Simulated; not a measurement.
Molecular dynamics of GdAl$_{4}$Ni (part 1 of 7)

System: GdAl$_{4}$Ni (disordered cell, 18 atoms in the cell).
Method: DFT PBE, scalar-relativistic, plane waves, PAW, spin-polarised.

The structure derives from a Materials Project entry. It belongs to a series of runs on one base structure; here: melt, thermostat set to 2400 K. Figures and captions count atoms from 1; the log counts them from 0 in places.

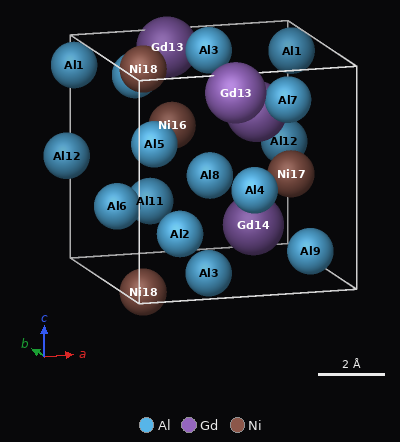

Fig. 1: The structure as given in the input (spheres-only view of the cell of the calculation, seen slightly off an axis; atoms are numbered from 1 in the order of the input). An atom can appear more than once, as a periodic image.

The input:
```yaml
crystal:
  lattice:
    - [6.9789860648, 0.0, 0.0]
    - [0.0, 6.9789860648, 0.0]
    - [0.0, 0.0, 6.9789860648]
  atoms:
    - { symbol: Al, position: [0.0049459907, 0.9621798837, 0.8729237949] }
    - { symbol: Al, position: [0.2375868048, 0.157057915, 0.2652955577] }
    - { symbol: Al, position: [0.4524356362, 0.419796511, 0.0216704832] }
    - { symbol: Al, position: [0.5424233499, 0.0360566704, 0.4662622865] }
    - { symbol: Al, position: [0.1572013456, 0.276745645, 0.6481273867] }
    - { symbol: Al, position: [0.0491783472, 0.4750171399, 0.3362770721] }
    - { symbol: Al, position: [0.7709816226, 0.2735570729, 0.8091158153] }
    - { symbol: Al, position: [0.4630354567, 0.4354235661, 0.4559541989] }
    - { symbol: Al, position: [0.8370469501, 0.1578611835, 0.1489697773] }
    - { symbol: Al, position: [0.1820416301, 0.635491597, 0.8835607268] }
    - { symbol: Al, position: [0.2984391974, 0.7846381909, 0.2804010471] }
    - { symbol: Al, position: [0.9691030957, 0.9567343935, 0.4694719218] }
    - { symbol: Gd, position: [0.4462967788, 0.007185571, 0.9153266593], spin: 7.65 }
    - { symbol: Gd, position: [0.7444643035, 0.6933735008, 0.164126277], spin: 7.65 }
    - { symbol: Gd, position: [0.7501291665, 0.6677841103, 0.677231901], spin: 7.65 }
    - { symbol: Ni, position: [0.3903863648, 0.7546606271, 0.6201197366] }
    - { symbol: Ni, position: [0.788471699, 0.2859094404, 0.4727821448] }
    - { symbol: Ni, position: [0.1133810832, 0.3001643764, 0.9835921631] }
basis:
  ecutwfc: 420
kpoints:
  mp_grid: { grid: [1, 1, 1] }
hamiltonian:
  xc: pbe
scf:
  occupations: { method: gaussian, width: 0.1 }
  lower_state_search: "off"
  convergence: { dr2_threshold: 1.0e-06 }
output:
  forces: true
  stress: true
  eigenvalues: true
  populations: true
magnetization:
  spin_polarized: true
md:
  timestep: 3.0
  n_steps: 240
  ensemble: nvt_langevin
  friction: 0.04
  temperature: 2400
  initial_velocities: maxwell_boltzmann
  seed: 302930
```

Launch command:
```bash
dft run input.yaml --threads 8 --pin off --max-ram 14336MiB --backend cpu --events-out ev --progress --plain --runs-dir out
```

What the program printed:
```
Warning: md: disabling space-group detection — thermal motion breaks the input geometry's symmetry, so no spatial operation reduces the k-mesh or symmetrises the density; time reversal is kept, so that k and −k are solved as one point where they differ and the mesh holds both, and exact exchange and, on two spinor components, a DFT+U term hold to it where the run has them: on two components no moment then forms, and a state that bears one, which a typed moment (crystal.atoms[].spin; refused beside efield: under a hybrid functional) reaches, can lie lower, under hf by electronvolts; crystal.symmetry.detect: false (a key that needs symmetry detection or time reversal refuses this as the deck is read) with time_reversal: false beside it drops time reversal too
Warning: scf.convergence.dr2_threshold = 1e-6 eV is looser than this run's default, which is 1e-7 eV or tighter. The error in the forces grows as the threshold's square root, so leave the key out unless less accurate forces are enough
Warning: output.stress: scf.convergence.dr2_threshold = 1e-6 eV is looser than the 1.8e-9 eV advised for a printed stress (1e-10 eV for each atom of the cell: 18). What an SCF threshold leaves in a stress goes as its square root, and in the free energy as the threshold itself, and one threshold admits the most on a small cell: of the crystals measured, under no hybrid functional and no lock of the moments, on runs that ended without the residual-converged pass, on stresses that held no estimate of that error, the worst erred by over 100 MPa in a component at 1e-7 eV an atom and by under 5 at 1e-10. Set scf.convergence.dr2_threshold to 1.8e-9 eV or tighter. The threshold is an SCF's pass mark: one that does not reach it within its budget of iterations ends unconverged, or closes short of it on a stop that the run arms, and scf.convergence.dr2_threshold's page says what that costs each kind of run
Gd: projections on atomic orbitals take those of the free atom [Kr 4d10] 4f7 5s2 5p6 5d1 6s2, of charge +0.00 (hamiltonian.pseudopotentials.projection_atoms); the dataset's partial waves leave at most 2.5e-4 of an orbital's norm unspanned inside its sphere
Engine: dft, aarch64-unknown-linux-gnu
Pseudopotentials: kind: paw
Pseudopotential: Al, paw, valence charge 3, recommended cutoff 420 eV (normal), Al.paw
Pseudopotential: Gd, paw, valence charge 18, recommended cutoff 420 eV (normal), Gd.paw
Pseudopotential: Ni, paw, valence charge 18, recommended cutoff 420 eV (normal), Ni.paw
Functional definition: PBE
  parameter kappa = 0.804
  parameter beta = 0.06672455060314922
  exchange = pbe_x(kappa = kappa, mu = beta*pi^2/3)
  correlation = pbe_c(beta = beta)
Crystal: 18 atoms, lattice volume = 339.920 Å³
Basis set: ecut = 420 eV, 6667 PW (Γ), exchange–correlation on 96×96×96 points (8 copies of the dense FFT grid, shifted against one another)
Bands: 102, of which v1, the nominal top of the filled ones, is band 72 counted from 1 (71 counted from 0)
Symmetry: 1 space group operations
k-points: 1
Non-local potential: Al, projectors of the file, l = 0: 2, l = 1: 2, l = 2: 1
Non-local potential: Gd, projectors of the file, l = 0: 3, l = 1: 2, l = 2: 2, l = 3: 3
Non-local potential: Ni, projectors of the file, l = 0: 3, l = 1: 2, l = 2: 3, l = 3: 1
PAW form: soft (Blöchl's): semilocal exchange-correlation on the pseudo side does not see the compensation charge
PAW one-centre angular grid: Al, 110 points (default); XC on 64 Gauss nodes
PAW one-centre angular grid: Gd, 590 points (default); XC on 64 Gauss nodes
PAW one-centre angular grid: Ni, 590 points (default); XC on 64 Gauss nodes
Initial density: superposition of atomic densities (chi_scale 0.1, normalization cell, long waves kept (reshape's long-wave potential 0.04 eV rms))
Starting moments: Σ|m| = 22.95 μB on 3 of 18 sites
Initial wavefunctions: pseudopotential atomic-orbital guess
Functional: x = pbe(κ = 0.804, μ = 0.2195149727645171), c = pbe(β = 0.06672455060314922)
SCF iter   1: F=—  HF=-51968.459438 eV  |F-HF|=—  |Δ(HF+E_count)|=         —  Δρ=1.44e-1 (↑1.17e-1 ↓1.44e-1)  dr2=1.22e1  dr2_m=5.19e1  M=22.005 μB ∫|m|=23.563 μB  β_m=1.00  ethr=3.10e-3  ⟨swp⟩=7.0  Hψ=871  notcnv=0
preconditioner: auto → Resta (q_TF=auto, 2.364 Å⁻¹)  ε∞=11.5  [insulator: Δε(μ)=0.386 eV  Ē_g=6.384 eV  σ=0.100 eV  W_gap=0.99  n_scr=80 (ndim 8)  ℏωp=20.6 eV  f_vac=0.000  D(μ)=0.34/eV (n_scr^D=0)  ε∞_Penn≈11.5]
spin=Collinear: Resta preconditioning applied to the charge; magnetization (m = ρ↑ − ρ↓) channel mixes plain (no charge-response kernel on spin).
SCF iter   2: F=—  HF=-51959.911328 eV  |F-HF|=—  |Δ(HF+E_count)|=    8.55e0  Δρ=1.33e-1 (↑2.99e-2 ↓1.33e-1)  dr2=9.30e1  dr2_m=1.29e1  M=18.032 μB ∫|m|=19.026 μB  β_m=0.06  ethr=3.10e-3  ⟨swp⟩=3.0  Hψ=413  notcnv=0  defer=26
Mixer restart at iter 2: flushing history
preconditioner: auto → Kerker (q_TF=auto, 2.364 Å⁻¹)  [metal: Δε(μ)=0.021 eV  Ē_g=6.290 eV  σ=0.100 eV  W_gap=0.12  n_scr=80 (ndim 8)  ℏωp=20.6 eV  f_vac=0.000  D(μ)=38.22/eV (n_scr^D=514)]
spin=Collinear: Kerker preconditioning applied to the charge; magnetization (m = ρ↑ − ρ↓) channel mixes plain (no charge-response kernel on spin).
SCF iter   3: F=—  HF=-51960.968775 eV  |F-HF|=—  |Δ(HF+E_count)|=    1.06e0  Δρ=3.58e-2 (↑1.33e-2 ↓3.58e-2)  dr2=1.20e1  dr2_m=7.68e-1  M=20.076 μB ∫|m|=21.188 μB  β_m=0.05  ethr=3.10e-3  ⟨swp⟩=3.0  Hψ=310  notcnv=0  defer=28
Mixer restart at iter 3: flushing history
SCF iter   4: F=—  HF=-51962.320781 eV  |F-HF|=—  |Δ(HF+E_count)|=    1.35e0  Δρ=2.49e-2 (↑1.20e-2 ↓2.49e-2)  dr2=5.71e0  dr2_m=3.82e-1  M=21.713 μB ∫|m|=22.645 μB  β_m=0.08  ethr=3.10e-3  ⟨swp⟩=1.5  Hψ=249  notcnv=0  defer=28
Mixer restart at iter 4: flushing history
SCF iter   5: F=—  HF=-51964.500723 eV  |F-HF|=—  |Δ(HF+E_count)|=    2.18e0  Δρ=2.30e-2 (↑1.12e-2 ↓2.30e-2)  dr2=4.71e0  dr2_m=3.70e-1  M=21.818 μB ∫|m|=22.725 μB  β_m=0.14  ethr=3.10e-3  ⟨swp⟩=1.5  Hψ=189  notcnv=0  defer=28
Mixer restart at iter 5: flushing history
SCF iter   6: F=—  HF=-51967.376373 eV  |F-HF|=—  |Δ(HF+E_count)|=    2.88e0  Δρ=1.88e-2 (↑1.01e-2 ↓1.88e-2)  dr2=3.43e0  dr2_m=2.78e-1  M=21.822 μB ∫|m|=22.703 μB  β_m=0.88  ethr=3.10e-3  ⟨swp⟩=2.0  Hψ=224  notcnv=0  defer=26
Mixer restart at iter 6: flushing history
SCF iter   7: F=—  HF=-51970.086009 eV  |F-HF|=—  |Δ(HF+E_count)|=    2.71e0  Δρ=1.29e-2 (↑8.29e-3 ↓1.29e-2)  dr2=2.36e0  dr2_m=1.11e-1  M=21.265 μB ∫|m|=22.105 μB  β_m=0.18  ethr=2.38e-3  ⟨swp⟩=2.0  Hψ=198  notcnv=0  defer=26
Mixer restart at iter 7: flushing history
SCF iter   8: F=—  HF=-51971.614681 eV  |F-HF|=—  |Δ(HF+E_count)|=    1.53e0  Δρ=1.14e-2 (↑7.80e-3 ↓1.14e-2)  dr2=1.96e0  dr2_m=3.93e-2  M=21.923 μB ∫|m|=22.660 μB  β_m=0.19  ethr=1.64e-3  ⟨swp⟩=2.0  Hψ=229  notcnv=0  defer=26
Mixer restart at iter 8: flushing history
SCF iter   9: F=—  HF=-51971.891638 eV  |F-HF|=—  |Δ(HF+E_count)|=   2.77e-1  Δρ=1.02e-2 (↑7.34e-3 ↓1.02e-2)  dr2=1.72e0  dr2_m=2.61e-2  M=21.922 μB ∫|m|=22.653 μB  β_m=0.32  ethr=1.36e-3  ⟨swp⟩=1.5  Hψ=192  notcnv=0  defer=26
Mixer restart at iter 9: flushing history
SCF iter  10: F=—  HF=-51972.305690 eV  |F-HF|=—  |Δ(HF+E_count)|=   4.14e-1  Δρ=8.50e-3 (↑6.86e-3 ↓8.50e-3)  dr2=1.42e0  dr2_m=1.05e-2  M=21.906 μB ∫|m|=22.629 μB  β_m=1.00  ethr=1.19e-3  ⟨swp⟩=1.5  Hψ=195  notcnv=0  defer=26
SCF iter  11: F=—  HF=-51973.087706 eV  |F-HF|=—  |Δ(HF+E_count)|=   7.82e-1  Δρ=4.01e-3 (↑3.55e-3 ↓4.01e-3)  dr2=2.81e-1  dr2_m=9.08e-3  M=21.744 μB ∫|m|=22.461 μB  β_m=0.30  ethr=9.84e-4  ⟨swp⟩=2.5  Hψ=284  notcnv=0  defer=26
SCF iter  12: F=—  HF=-51973.686813 eV  |F-HF|=—  |Δ(HF+E_count)|=   5.99e-1  Δρ=4.27e-3 (↑4.15e-3 ↓4.27e-3)  dr2=1.96e-1  dr2_m=2.64e-3  M=21.861 μB ∫|m|=22.548 μB  β_m=1.00  ethr=1.95e-4  ⟨swp⟩=2.0  Hψ=362  notcnv=0  defer=26
SCF iter  13: F=—  HF=-51973.971233 eV  |F-HF|=—  |Δ(HF+E_count)|=   2.84e-1  Δρ=1.48e-3 (↑1.48e-3 ↓1.12e-3)  dr2=1.74e-2  dr2_m=1.87e-3  M=21.860 μB ∫|m|=22.547 μB  β_m=0.30  ethr=1.36e-4  ⟨swp⟩=2.0  Hψ=284  notcnv=0  defer=26
SCF iter  14: F=—  HF=-51974.119971 eV  |F-HF|=—  |Δ(HF+E_count)|=   1.49e-1  Δρ=1.58e-3 (↑1.48e-3 ↓1.58e-3)  dr2=2.42e-2  dr2_m=2.14e-3  M=21.817 μB ∫|m|=22.506 μB  β_m=0.30  ethr=1.21e-5  ⟨swp⟩=2.0  Hψ=317  notcnv=0  defer=26
SCF iter  15: F=—  HF=-51974.194553 eV  |F-HF|=—  |Δ(HF+E_count)|=   7.46e-2  Δρ=8.42e-4 (↑8.42e-4 ↓7.76e-4)  dr2=5.92e-3  dr2_m=8.75e-4  M=21.834 μB ∫|m|=22.518 μB  β_m=0.30  ethr=1.21e-5  ⟨swp⟩=2.0  Hψ=311  notcnv=0  defer=26
Mixer restart at iter 15: flushing history
spin-set hold released at iteration 15 (site moments' squared step at or under half its running peak, from the soft ceiling on): the magnetisation degrees of freedom join the quasi-Newton model from the next iteration; the mixer history was flushed
SCF iter  16: F=—  HF=-51974.231051 eV  |F-HF|=—  |Δ(HF+E_count)|=   3.65e-2  Δρ=7.66e-4 (↑6.83e-4 ↓7.66e-4)  dr2=3.68e-3  dr2_m=6.74e-4  M=21.871 μB ∫|m|=22.552 μB  β_m=0.65  ethr=4.11e-6  ⟨swp⟩=2.0  Hψ=315  notcnv=0  defer=26
SCF iter  17: F=—  HF=-51974.344614 eV  |F-HF|=—  |Δ(HF+E_count)|=   1.14e-1  Δρ=1.45e-2 (↑8.74e-3 ↓1.45e-2)  dr2=1.39e0  dr2_m=1.05e-1  M=21.382 μB ∫|m|=22.125 μB  β_m=0.39  ethr=2.56e-6  ⟨swp⟩=3.0  Hψ=427  notcnv=0  defer=26  recentre
SCF iter  18: F=—  HF=-51974.270358 eV  |F-HF|=—  |Δ(HF+E_count)|=   7.43e-2  Δρ=1.81e-3 (↑6.01e-4 ↓1.81e-3)  dr2=1.63e-2  dr2_m=1.98e-3  M=21.930 μB ∫|m|=22.602 μB  β_m=0.28  ethr=2.56e-6  ⟨swp⟩=3.5  Hψ=479  notcnv=0  defer=26
SCF iter  19: F=—  HF=-51974.268657 eV  |F-HF|=—  |Δ(HF+E_count)|=   1.70e-3  Δρ=1.04e-3 (↑3.16e-4 ↓1.04e-3)  dr2=5.00e-3  dr2_m=8.03e-4  M=21.909 μB ∫|m|=22.586 μB  β_m=0.64  ethr=2.56e-6  ⟨swp⟩=2.0  Hψ=297  notcnv=0  defer=26
SCF iter  20: F=—  HF=-51974.268546 eV  |F-HF|=—  |Δ(HF+E_count)|=   1.11e-4  Δρ=7.82e-4 (↑4.87e-4 ↓7.82e-4)  dr2=4.13e-3  dr2_m=3.20e-4  M=21.904 μB ∫|m|=22.583 μB  β_m=0.62  ethr=2.56e-6  ⟨swp⟩=1.0  Hψ=178  notcnv=0  defer=26
SCF iter  21: F=—  HF=-51974.268564 eV  |F-HF|=—  |Δ(HF+E_count)|=   1.83e-5  Δρ=7.44e-4 (↑5.56e-4 ↓7.44e-4)  dr2=4.47e-3  dr2_m=1.85e-4  M=21.898 μB ∫|m|=22.578 μB  β_m=0.44  ethr=2.56e-6  ⟨swp⟩=2.0  Hψ=219  notcnv=0  defer=26
SCF iter  22: F=—  HF=-51974.268213 eV  |F-HF|=—  |Δ(HF+E_count)|=   3.52e-4  Δρ=1.22e-4 (↑4.91e-5 ↓1.22e-4)  dr2=7.95e-5  dr2_m=1.07e-5  M=21.887 μB ∫|m|=22.569 μB  β_m=0.60  ethr=2.56e-6  ⟨swp⟩=2.0  Hψ=196  notcnv=0  defer=26
SCF iter  23: F=—  HF=-51974.268180 eV  |F-HF|=—  |Δ(HF+E_count)|=   3.28e-5  Δρ=1.09e-4 (↑1.05e-4 ↓1.09e-4)  dr2=1.31e-4  dr2_m=4.96e-7  M=21.883 μB ∫|m|=22.565 μB  β_m=0.60  ethr=5.52e-8  ⟨swp⟩=2.0  Hψ=298  notcnv=0  defer=26
SCF iter  24: F=—  HF=-51974.268181 eV  |F-HF|=—  |Δ(HF+E_count)|=   6.35e-7  Δρ=1.32e-4 (↑6.59e-5 ↓1.32e-4)  dr2=1.05e-4  dr2_m=9.99e-6  M=21.879 μB ∫|m|=22.563 μB  β_m=0.47  ethr=5.52e-8  ⟨swp⟩=2.0  Hψ=285  notcnv=0  defer=26
SCF iter  25: F=—  HF=-51974.268172 eV  |F-HF|=—  |Δ(HF+E_count)|=   8.49e-6  Δρ=1.81e-5 (↑1.53e-5 ↓1.81e-5)  dr2=4.33e-6  dr2_m=1.68e-7  M=21.882 μB ∫|m|=22.565 μB  β_m=0.45  ethr=5.52e-8  ⟨swp⟩=2.0  Hψ=242  notcnv=0  defer=26
SCF iter  26: F=—  HF=-51974.268172 eV  |F-HF|=—  |Δ(HF+E_count)|=   4.00e-7  Δρ=8.96e-6 (↑6.47e-6 ↓8.96e-6)  dr2=1.29e-6  dr2_m=4.76e-8  M=21.882 μB ∫|m|=22.565 μB  β_m=0.51  ethr=3.01e-9  ⟨swp⟩=2.0  Hψ=263  notcnv=0  defer=26
SCF iter  27: F=-51974.268171 eV  HF=-51974.268172 eV  |F-HF|=7.25e-7  |Δ(HF+E_count)|=   6.04e-8  Δρ=9.45e-6 (↑4.46e-6 ↓9.45e-6)  dr2=6.95e-7  dr2_m=4.54e-8  M=21.882 μB ∫|m|=22.565 μB  ethr=6.94e-10  ⟨swp⟩=13.5  Hψ=966  notcnv=0
SCF 1 converged in 27 iterations: F = -51974.268171 eV  dr2 = 6.95e-7
  greatest PAW one-centre occupation: 1.001 electrons in one spin orbital (limit 2), on the Ni atom at site 15 (counted from 0), in its partial waves of l = 1
md step     0: t =     0.00 fs  T =  2266.7 K  F+E_penalty+E_count = -51974.26817097 eV  E_kin = 5.273808 eV  P_inst = 0.7050 GPa  (27 SCF iters)
Initial density: handed on by an earlier stage of this run
Starting moments: Σ|m| = 22.95 μB on 3 of 18 sites; this step starts from the density that it was given
Initial wavefunctions: those handed on with the density
iter 1 solved again at ethr=3.10e-5 eV; its pass at ethr=3.10e-3 eV (dr2=4.46e-2 eV) is discarded
SCF iter   1: F=—  HF=-51974.161332 eV  |F-HF|=—  |Δ(HF+E_count)|=         —  Δρ=7.09e-3 (↑5.94e-3 ↓7.09e-3)  dr2=4.63e-2  dr2_m=1.26e-1  M=21.896 μB ∫|m|=22.579 μB  β_m=0.30  ethr=3.10e-5  ⟨swp⟩=2.0  Hψ=850  notcnv=0
preconditioner: auto → Resta (q_TF=auto, 2.364 Å⁻¹)  ε∞=10.5  [insulator: Δε(μ)=0.230 eV  Ē_g=6.697 eV  σ=0.100 eV  W_gap=0.90  n_scr=80 (ndim 8)  ℏωp=20.6 eV  f_vac=0.000  D(μ)=3.27/eV (n_scr^D=18)  ε∞_Penn≈10.5]
spin=Collinear: Resta preconditioning applied to the charge; magnetization (m = ρ↑ − ρ↓) channel mixes plain (no charge-response kernel on spin).
SCF iter   2: F=—  HF=-51974.178371 eV  |F-HF|=—  |Δ(HF+E_count)|=   1.70e-2  Δρ=5.17e-3 (↑4.36e-3 ↓5.17e-3)  dr2=2.49e-2  dr2_m=6.63e-2  M=21.876 μB ∫|m|=22.564 μB  β_m=0.62  ethr=3.10e-5  ⟨swp⟩=2.0  Hψ=214  notcnv=0
SCF iter   3: F=—  HF=-51974.252498 eV  |F-HF|=—  |Δ(HF+E_count)|=   7.41e-2  Δρ=8.54e-3 (↑8.54e-3 ↓8.25e-3)  dr2=7.94e-1  dr2_m=6.93e-3  M=21.950 μB ∫|m|=22.624 μB  β_m=0.30  ethr=1.73e-5  ⟨swp⟩=2.0  Hψ=407  notcnv=0  recentre
SCF iter   4: F=—  HF=-51974.197414 eV  |F-HF|=—  |Δ(HF+E_count)|=   5.51e-2  Δρ=1.75e-3 (↑1.51e-3 ↓1.75e-3)  dr2=1.12e-2  dr2_m=5.75e-3  M=21.911 μB ∫|m|=22.596 μB  β_m=0.29  ethr=1.73e-5  ⟨swp⟩=2.0  Hψ=412  notcnv=0  defer=23
SCF iter   5: F=—  HF=-51974.198722 eV  |F-HF|=—  |Δ(HF+E_count)|=   1.31e-3  Δρ=2.82e-4 (↑2.82e-4 ↓2.08e-4)  dr2=6.50e-4  dr2_m=5.22e-5  M=21.883 μB ∫|m|=22.574 μB  β_m=0.42  ethr=7.79e-6  ⟨swp⟩=2.0  Hψ=296  notcnv=0  defer=23
SCF iter   6: F=—  HF=-51974.198650 eV  |F-HF|=—  |Δ(HF+E_count)|=   7.20e-5  Δρ=3.07e-4 (↑1.83e-4 ↓3.07e-4)  dr2=6.30e-4  dr2_m=4.70e-5  M=21.876 μB ∫|m|=22.569 μB  β_m=0.41  ethr=4.51e-7  ⟨swp⟩=2.0  Hψ=254  notcnv=0  defer=23
SCF iter   7: F=—  HF=-51974.198615 eV  |F-HF|=—  |Δ(HF+E_count)|=   3.57e-5  Δρ=1.84e-4 (↑1.81e-4 ↓1.84e-4)  dr2=3.36e-4  dr2_m=1.16e-5  M=21.888 μB ∫|m|=22.579 μB  β_m=0.35  ethr=4.38e-7  ⟨swp⟩=2.0  Hψ=251  notcnv=0  defer=23
SCF iter   8: F=—  HF=-51974.198590 eV  |F-HF|=—  |Δ(HF+E_count)|=   2.41e-5  Δρ=8.52e-5 (↑8.52e-5 ↓6.86e-5)  dr2=6.10e-5  dr2_m=3.43e-6  M=21.886 μB ∫|m|=22.578 μB  β_m=0.46  ethr=2.33e-7  ⟨swp⟩=2.0  Hψ=200  notcnv=0  defer=23
SCF iter   9: F=—  HF=-51974.198591 eV  |F-HF|=—  |Δ(HF+E_count)|=   6.79e-7  Δρ=7.53e-5 (↑7.53e-5 ↓7.25e-5)  dr2=5.89e-5  dr2_m=1.08e-6  M=21.884 μB ∫|m|=22.577 μB  β_m=0.39  ethr=4.23e-8  ⟨swp⟩=2.0  Hψ=226  notcnv=0  defer=23
SCF iter  10: F=—  HF=-51974.198588 eV  |F-HF|=—  |Δ(HF+E_count)|=   3.00e-6  Δρ=2.24e-5 (↑2.24e-5 ↓1.91e-5)  dr2=4.84e-6  dr2_m=3.63e-7  M=21.884 μB ∫|m|=22.577 μB  β_m=0.35  ethr=4.09e-8  ⟨swp⟩=2.0  Hψ=224  notcnv=0  defer=23
SCF iter  11: F=-51974.198588 eV  HF=-51974.198588 eV  |F-HF|=2.95e-7  |Δ(HF+E_count)|=   2.33e-7  Δρ=9.20e-6 (↑7.25e-6 ↓9.20e-6)  dr2=5.31e-7  dr2_m=1.18e-7  M=21.884 μB ∫|m|=22.578 μB  ethr=6.94e-10  ⟨swp⟩=9.5  Hψ=1061  notcnv=0
SCF 2 converged in 11 iterations: F = -51974.198588 eV  dr2 = 5.31e-7
[... from here on the iterations of each SCF are left out, up to the last one ...]
md step     1: t =     3.00 fs  T =  1869.7 K  F+E_penalty+E_count = -51974.19858754 eV  E_kin = 4.350274 eV  P_inst = 0.5148 GPa  (11 SCF iters)
[... from here on the SCF iterations and repeated set-up lines of each step are left out, up to the last step ...]
SCF 3 converged in 12 iterations: F = -51974.074213 eV  dr2 = 2.40e-7
```

Cost: the PBE dynamics run behind this (18 atoms in its input) took 6.3 min (wall time) on 8 threads of Arm Neoverse V2, with a peak memory of 0.54 GiB. The host was shared, so the time is rough. The program was a development build.
